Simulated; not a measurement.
# The vacancy V_Cl in ThCl4 (I4_1/amd) at charge −1, part 2 of 2

Aim: the structure, spin and electronic states of V_Cl in ThCl4 (I4_1/amd) with charge −1. The model is a cell of 80 host atoms with 1 Cl taken out.

Plane-wave PAW DFT, PBEsol; relaxation and single points of a defect supercell at fixed charge in a uniform background.

So far: The structure; Geometry, PBEsol.

### Step 2. Geometry, PBEsol (continued)

Level of this step: plane-wave PAW DFT, PBEsol; relaxation of all atoms of a supercell at fixed charge in a uniform background; PAW set soft_1.

Step by step:

```csv
step,energy less that of the first step (eV),largest force component (eV/Å)
1,0.0000,0.8671
2,-0.4198,0.6359
3,-0.6918,0.1542
4,-0.7068,0.1694
5,-0.7131,0.0808
6,-0.7167,0.0284
7,-0.7172,0.0164
8,-0.7175,0.0085
```

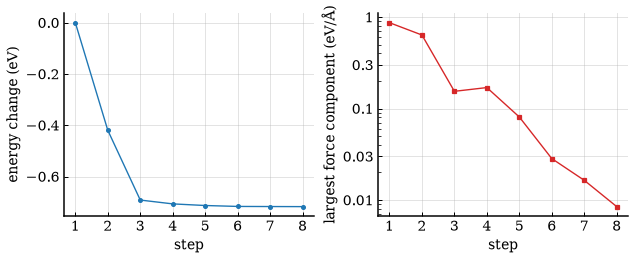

Energy and largest force along the relaxation.

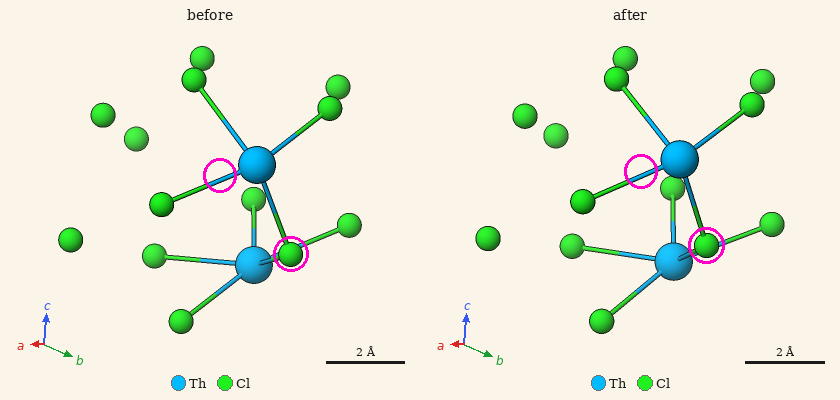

Before and after: the atoms that start within 5 Å of the centre. Cl75, which moves most, is ringed if it is among them. A ring with no atom in it marks the empty centre. Bonds to atoms that aren't drawn are left out.

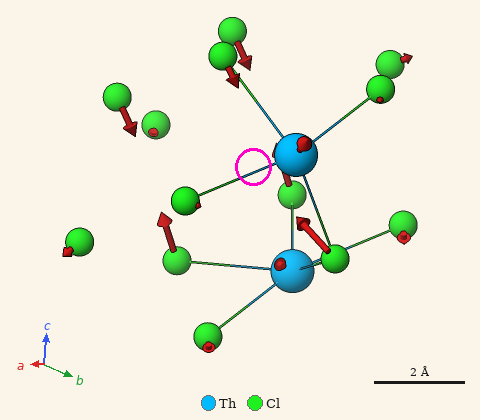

Displacements in the relaxation from the typed sites near the centre, exaggerated, the mean shift taken out; the longest in the cell stands for 0.27 Å. A ring marks the centre wherever it is empty. Bonds to atoms that aren't drawn are left out.

The atoms that moved most (Å, from the sites as typed, ahead of the random displacement, the mean shift of all atoms taken out):

```csv
atom,dx,dy,dz,length
Cl75,0.005,0.072,-0.259,0.269
Cl14,0.000,0.240,-0.016,0.240
Cl10,-0.001,0.222,-0.019,0.223
Th70,0.000,0.114,0.111,0.159
Cl54,0.001,-0.145,0.057,0.156
Cl57,-0.001,-0.141,0.057,0.153
Cl58,-0.003,-0.099,0.057,0.114
Cl37,0.005,0.100,0.029,0.104
```

The largest force component ends at 0.0085 eV/Å, within the tolerance of 0.02 eV/Å. The energy fell by 0.72 eV, counted from the randomly displaced start.

The atoms nearest to the centre after the run:

```csv
atom,distance (Å)
Th71,2.714
Cl75,2.902
Cl58,3.033
Th70,3.043
Cl57,3.343
Cl54,3.345
Cl14,3.444
Cl10,3.461
```

### Step 3. Single point

The energy is taken again at one point at (¼, ¼, ¼), on the same structure. This run also reports how far each state near the gap is spread.

The sampling is now one point at (¼, ¼, ¼).

File qm1.semi/input.yaml:

```yaml
crystal:
  checkpoint: "../qm1.relax.run"
  host: checkpoint
total_charge: -1
basis:
  ecutwfc: 420
  xc_grid: 2
hamiltonian:
  xc: pbesol
  pseudopotentials: { kind: paw, paw: { folder: soft_1 }, xc_functional: pbe }
kpoints:
  mp_grid: { grid: [1, 1, 1], shift: [0.25, 0.25, 0.25] }
scf:
  occupations: { method: fixed }
  max_iter: 80
output:
  forces: true
  charged_corrections:
    epsilon: [4.05, 4.05, 3.65]
    static_epsilon: [11.69, 11.69, 6.61]
    defect_position: [0.620686, 0.46344, 0.657247]
  eigenvalues: true
  eigenstates: { localisation: true }
  populations: true
checkpoint:
  read: "../qm1.relax.run"
  write: "../qm1.semi.run"
  compress: false
  write_wavefunctions: false
  write_every: 100000
```

Command:

```bash
dft run input.yaml --threads 4 --pin off --max-ram 17899MiB --backend cpu --events-out ev --progress --plain --runs-dir out
```

Numbers of over 12 decimals in the logs are rounded to 6 here.

The log of the run:

```text
[...]
crystal.checkpoint: the structure is that of <dir>, a `relax` run, at its step 8: its result, under pbesol at a charge of -1 e; 79 atoms read, 0 with a starting moment; crystal.structure_sha256 for this input is
Th: projections on atomic orbitals take those of the free atom [Xe 4f14 5d10] 5f0 6s2 6p6 6d2 7s2, of charge +0.00 (hamiltonian.pseudopotentials.projection_atoms); [...]
[...]
Crystal: 79 atoms, lattice volume = 2140.224 Å³
Basis set: ecut = 420 eV, 41909 PW (Γ), exchange–correlation on 192×192×192 points (8 copies of the dense FFT grid, shifted against one another)
Bands: 396, of which v1, the nominal top of the filled ones, is band 317 counted from 1 (316 counted from 0)
Symmetry: 1 space group operations
[...]
k-points: 1
[...]
Stability of the state it starts from, as read at its close in the unpolarized treatment: not read negative (Ritz values of 1 − χ₀K, real part plus size of imaginary part, from 0.97 to 1.1, by its mixing steps under no symmetry)
[...]
SCF iter  17: F=-275978.896908 eV  HF=-275978.896908 eV  |F-HF|=1.43e-8  |Δ(HF+E_count)|=   3.64e-8  Δρ=8.00e-7  dr2=3.92e-8  ethr=1.58e-11  ⟨swp⟩=6.0  Hψ=1037  notcnv=0
SCF 1 converged in 17 iterations: F = -275978.896908 eV  dr2 = 3.92e-8
[...]
SCF converged after 17 iterations
Free energy (F): -275978.896908 eV
[...]
Internal energy: -275978.896908 eV  (E = F + TS)
E sigma→0 (E₀):  -275978.896908 eV
Fermi energy:    7.915014 eV
[...]
--- Forces (eV/Å), atoms counted from 1 ---
  atom   1  Th    -0.02401440    -0.02007092    -0.01433946
  atom   2  Th    -0.00591093     0.04208617    -0.00559701
  [... 7 atoms left out ...]
  atom  10  Cl     0.02816735    -0.00483018    -0.00693190
  [... 3 atoms left out ...]
  atom  14  Cl    -0.02838382    -0.00480177    -0.00734052
  [... 38 atoms left out ...]
  atom  53  Cl    -0.02804604    -0.00385063    -0.00140377
  atom  54  Cl     0.02155363    -0.00173358    -0.00463162
  [... 2 atoms left out ...]
  atom  57  Cl    -0.02268697    -0.00168532    -0.00528937
  atom  58  Cl     0.00066969     0.00089347    -0.02150850
  [... 11 atoms left out ...]
  atom  70  Th     0.00065088     0.00095001     0.06076675
  atom  71  Th    -0.00213755    -0.07246913     0.01481519
  [... 3 atoms left out ...]
  atom  75  Cl    -0.00069452     0.02270824     0.01867534
  [... 3 atoms left out ...]
  atom  79  Cl     0.02766409    -0.00320177     0.00004674
  max |Σ_I F_I| component: 1.28e-4 eV/Å
[...]
F Makov-Payne    = n/a  (the rows are of the electrons' constant alone; dft place-levels tells what screens the charge)
[...]
--- Band table (eV) ---
[...]
--- Löwdin populations: 79 sites ---
  site symbol       q [e]
     0     Th     11.2894
     1     Th     11.2913
  [... 7 atoms left out ...]
     9     Cl      7.1578
  [... 3 atoms left out ...]
    13     Cl      7.1577
  [... 38 atoms left out ...]
    52     Cl      7.1631
    53     Cl      7.1701
  [... 2 atoms left out ...]
    56     Cl      7.1701
    57     Cl      7.1677
  [... 11 atoms left out ...]
    69     Th     11.3823
    70     Th     11.3342
  [... 3 atoms left out ...]
    74     Cl      7.1238
  [... 3 atoms left out ...]
    78     Cl      7.1633
  spilling = 0.003297 (of n_electrons = 634.000000)
```

The job ended after 88 s (4 threads of Arm Neoverse V2, shared host; peak memory 4.2 GiB; 5.7 min of CPU time).

In the SCF lines HF is the Harris–Foulkes energy and dr2 the Hartree energy of the density residual, in eV; the loop may stop once dr2 is under the threshold and the program's other checks hold. Hψ counts applications of the Hamiltonian.

Under PBEsol at one point at (¼, ¼, ¼) the largest force component on this structure is 0.07 eV/Å.

States next to the filling edge at the first k-point, on the run's own zero (eigenstates.tsv). The participation number counts the atoms that a state is spread over, of 79; bands count from 0.

```csv
spin,band,energy (eV),occupation,participation,largest share on,share
both,311,3.679,2.00,27.9,Cl16,0.10
both,312,3.770,2.00,44.1,Cl65,0.05
both,313,3.792,2.00,49.2,Cl68,0.04
both,314,3.805,2.00,46.3,Cl56,0.04
both,315,3.825,2.00,40.2,Cl16,0.06
both,316,7.915,2.00,15.1,Th71,0.17
both,317,7.950,0.00,12.5,Th41,0.16
both,318,7.956,0.00,11.3,Th12,0.18
both,319,7.959,0.00,13.7,Th11,0.17
both,320,7.966,0.00,18.0,Th12,0.10
both,321,7.966,0.00,14.6,Th22,0.14
```

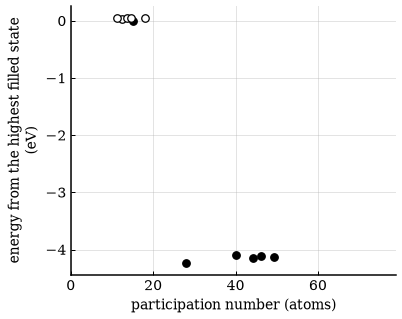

States next to the filling edge at the first k-point: energy against spread. Filled marks are occupied, open marks empty.

Under PBEsol at one point at (¼, ¼, ¼), the highest filled state is spread over 15 of 79 atoms, and the lowest empty one, 0.04 eV above it, is spread over 13 of 79 atoms.

Löwdin populations of the atoms near the centre, and their excess over far atoms of the same element, which can also hold differences between inequivalent host sites (the log counts sites from 0):

```csv
atom,distance from the centre (Å),electrons,excess
Th71,2.71,11.334,0.052
Cl75,2.90,7.124,-0.040
Cl58,3.03,7.168,0.004
Th70,3.04,11.382,0.100
Cl57,3.34,7.170,0.006
Cl54,3.34,7.170,0.006
Cl14,3.44,7.158,-0.006
Cl10,3.46,7.158,-0.006
```

From the caveats of place-levels on the PBEsol run of this state at one point at (¼, ¼, ¼), each cut to its opening words:

- charge −1: how wide its charge is, is not read beside other atoms or cores, and a band state would take no correction
- charge −1: a band-filling correction moves a carrier to the host's band edge, which changes its energy by -0.166 eV
- charge −1: its displacements don't fall off away from the defect: farther atoms stand 0.018 Å off the host's places

### Step 4. Outcome

| Property | Result |
| --- | --- |
| charge | −1 |
| total moment | none, the run has no spin polarisation |
| energy gained in the first finished relaxation of this state as set up | 0.72 eV, from the randomly displaced start |
| largest displacement from the ideal sites | 0.27 Å |
| atoms nearest to the centre | Th 2.71, Cl 2.90, Cl 3.03, Th 3.04, Cl 3.34, Cl 3.34 Å |
| highest filled state at the first k-point | spread over 15 of 79 atoms |
| lowest empty state at the first k-point | 0.04 eV above it, spread over 13 of 79 atoms |

What this shows: At charge −1 the cell relaxes by 0.72 eV from its start (a figure that depends in part on that start) in its first finished relaxation; after the last one (PBEsol) atoms stand up to 0.27 Å from the ideal sites; at the first k-point the highest filled state is spread over 15 of 79 atoms and the lowest empty one lies 0.04 eV above it. place-levels (PBEsol) holds charge −1 at 0 μB, and puts (0/−1) at 3.81 eV (with band filling) above the valence top, with a gap of 3.73 eV. The energy fell by 0.717 eV from the randomly displaced start; against the sites as typed, Cl75 ends farthest off, by 0.27 Å, once the mean shift is taken out. Under PBEsol at one point at (¼, ¼, ¼), the place-levels run that reads this state adds a band-filling term of -0.17 eV, which it does where it finds carriers beyond a band edge of the host. Filled and empty levels lie under 1 eV apart, and no spin-polarised run was made, so a triplet could lie lower. Keep in mind: one k-point off the zone centre stands for the whole zone; PBEsol makes the gap too small and tends to spread out bound carriers; spin–orbit coupling, which can matter with heavy atoms, is left out.

[Logs are printed without paths, hosts, clocks, repeated set-up lines and the standing remarks that a program may print on its own settings, such as how far it seeks lower states.]

[Hosts, paths, dates, database ids (printed as entryN), source tags and the programs' standing remarks are cut or masked in the printed files.]

[A defect's name tells the site on which it was built; relaxed atoms can leave that site.]

[For some hosts the program warned that the k-mesh of the response run may be too coarse for force constants and the static dielectric constant; such warnings are not shown here.]
